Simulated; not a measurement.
# AlH₄NOSi: inputs that go wrong

3 inputs were typed for AlH₄NOSi. Each is run as it stands; the log then has to tell whether the result can be used.

The runs use an electronic-structure code, Gaussian basis; the settings change from run to run.

### Step 1. The geometry

An earlier PBE0-D4 in a triple-zeta def2 set relaxation fixed the geometry.

8 atoms, charge 0, spin multiplicity 1.

Atoms are counted from 1 here; the program's logs count them from 0.

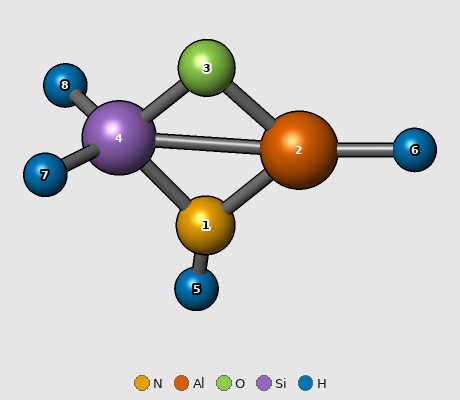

The geometry (nitrogen amber, aluminium orange, oxygen green, silicon purple, hydrogen blue); atoms are numbered from 1 in the order of the file.

Coordinates:

```
atom    x (Å)    y (Å)    z (Å)
  N1  -0.6089   0.5379  -0.6042
 Al2   0.3596   1.1751   0.7519
  O3   0.9547  -0.4347   1.0153
 Si4   0.0534  -1.0310  -0.2478
  H5  -1.2595   0.8273  -1.3108
  H6   0.6365   2.5370   1.4755
  H7   0.8953  -1.6190  -1.3240
  H8  -0.9390  -2.0497   0.1883
```

### Step 2. Input 1

Input file in.yaml:

```yaml
crystal:
  periodic: [false, false, false]
  atoms:
    - {symbol: N, position_ang: [-0.608910, 0.537886, -0.604220]}
    - {symbol: Al, position_ang: [0.359575, 1.175134, 0.751856]}
    - {symbol: O, position_ang: [0.954749, -0.434697, 1.015292]}
    - {symbol: Si, position_ang: [0.053372, -1.030993, -0.247784]}
    - {symbol: H, position_ang: [-1.259482, 0.827279, -1.310758]}
    - {symbol: H, position_ang: [0.636479, 2.536974, 1.475453]}
    - {symbol: H, position_ang: [0.895305, -1.618969, -1.323984]}
    - {symbol: H, position_ang: [-0.938989, -2.049713, 0.188345]}
basis:
  gaussian: {orbitals: def2-TZVPD}
hamiltonian: {xc: {name: HF}}
correlation: {active_space: {window: {electrons: 3, orbitals: 2}}}
output: {forces: true}
```

On the command line:

```
dft run in.yaml --threads 2 --pin off --events-out ev --progress --plain --max-ram 4352MiB
```

The program printed:

```text
Functional definition: HF
  name "HF"
  cite "Fock, Z. Phys. 61, 126 (1930) doi:10.1007/BF01340294"
  parent pbe
  exchange = exact_x
  correlation = 0
1318 factors; integrals over basis functions are off by at most 7.3e-4 eV
mean field evaluation 1: about -18027.0269 eV, gradient 5.4e1 eV
mean field evaluation 2: about -18027.1590 eV, gradient 5.5e1 eV
mean field evaluation 4: about -18033.1401 eV, gradient 3.6e0 eV
mean field evaluation 8: about -18033.2066 eV, gradient 3.6e-1 eV
mean field -18033.20697337 eV, -662.7081329246 hartree, gradient 1.5e-6 eV, S^2 0.000000; 0 other end points of the search recorded, 0 dependent functions left out
reference -18033.20697337 eV, -662.7081329246 hartree; 23, 23 occupied and 176, 176 virtual orbitals, 1318 factors
Error: 3 electrons in 2 orbitals form no window around the highest filled level of the reference
```

It took 2 s on 2 threads of Intel Xeon 6975P-C, shared host; peak memory 0.46 GiB.

What is wrong: It ended in an error. The active space doesn't fit the electrons. Cure: choose a window whose electrons and orbitals fit the reference.

### Step 3. Input 2

Input file in.yaml:

```yaml
crystal:
  periodic: [false, false, false]
  atoms:
    - {symbol: N, position_ang: [-0.504994, 0.649810, -0.500331]}
    - {symbol: Al, position_ang: [0.258802, 1.234376, 0.788380]}
    - {symbol: O, position_ang: [1.106136, -0.429587, 1.041982]}
    - {symbol: Si, position_ang: [-0.002071, -1.096669, -0.199218]}
    - {symbol: H, position_ang: [-1.365485, 0.854454, -1.492875]}
    - {symbol: H, position_ang: [0.469899, 2.641088, 1.472969]}
    - {symbol: H, position_ang: [0.937695, -1.547655, -1.279519]}
    - {symbol: H, position_ang: [-0.951020, -2.052024, 0.173095]}
basis:
  gaussian: {orbitals: def2-SVP}
hamiltonian: {xc: {name: HF}}
correlation: {active_space: {window: {electrons: 3, orbitals: 2}}}
scf: {lower_state_search: full}
```

Same command.

The program printed:

```text
Functional definition: HF
  name "HF"
  cite "Fock, Z. Phys. 61, 126 (1930) doi:10.1007/BF01340294"
  parent pbe
  exchange = exact_x
  correlation = 0
798 factors; integrals over basis functions are off by at most 1.1e-3 eV
mean field evaluation 1: about -18014.5481 eV, gradient 5.1e1 eV
mean field evaluation 2: about -18014.5549 eV, gradient 5.1e1 eV
mean field evaluation 4: about -18020.3748 eV, gradient 3.4e0 eV
mean field evaluation 8: about -18020.4240 eV, gradient 3.2e-1 eV
mean field -18020.42452660 eV, -662.2383866701 hartree, gradient 1.6e-6 eV, S^2 0.000000; 0 other end points of the search recorded, 0 dependent functions left out
reference -18020.42452660 eV, -662.2383866701 hartree; 23, 23 occupied and 61, 61 virtual orbitals, 798 factors
Error: 3 electrons in 2 orbitals form no window around the highest filled level of the reference
```

Run time: 0.3 s. Hardware: 2 threads of Intel Xeon 6975P-C, shared host.

What is wrong: The run stopped with an error. The active space doesn't fit the electrons. Its coordinates are also moved off the relaxed structure. Fix: choose a window whose electrons and orbitals fit the reference.

### Step 4. Input 3

Input file in.yaml:

```yaml
crystal:
  periodic: [false, false, false]
  atoms:
    - {symbol: N, position_ang: [-0.608910, 0.537886, -0.604220]}
    - {symbol: Al, position_ang: [0.359575, 1.175134, 0.751856]}
    - {symbol: O, position_ang: [0.954749, -0.434697, 1.015292]}
    - {symbol: Si, position_ang: [0.053372, -1.030993, -0.247784]}
    - {symbol: H, position_ang: [-1.259482, 0.827279, -1.310758]}
    - {symbol: H, position_ang: [0.636479, 2.536974, 1.475453]}
    - {symbol: H, position_ang: [0.895305, -1.618969, -1.323984]}
    - {symbol: H, position_ang: [-0.938989, -2.049713, 0.188345]}
basis:
  gaussian: {orbitals: 6-31G}
magnetization: {spin_polarized: true, initial_magnetization: 1}
hamiltonian: {xc: {name: BLYP}}
output: {forces: true}
```

Launched as before.

The program printed:

```text
Error: a molecule whose nuclei and cores have a total charge of 46 cannot have a net charge of 0 together with 1 unpaired electrons
```

It took 0.05 s on 2 threads of Intel Xeon 6975P-C, shared host.

**Diagnosis.** The program refused the input. The number of unpaired electrons doesn't fit the electron count. Fix: make charge and initial_magnetization agree: an even electron count takes an even number of unpaired electrons.

### Step 5. How the tries ended

```
input          level                ended                                                            cause    time
    1  HF/def2-TZVPD  stopped by an error                       the active space doesn't fit the electrons     2 s
    2    HF/def2-SVP  stopped by an error                       the active space doesn't fit the electrons   0.3 s
    3     BLYP/6-31G              refused  the number of unpaired electrons doesn't fit the electron count  0.05 s
```

2 stopped by an error, 1 refused. A refusal costs next to no computing time.
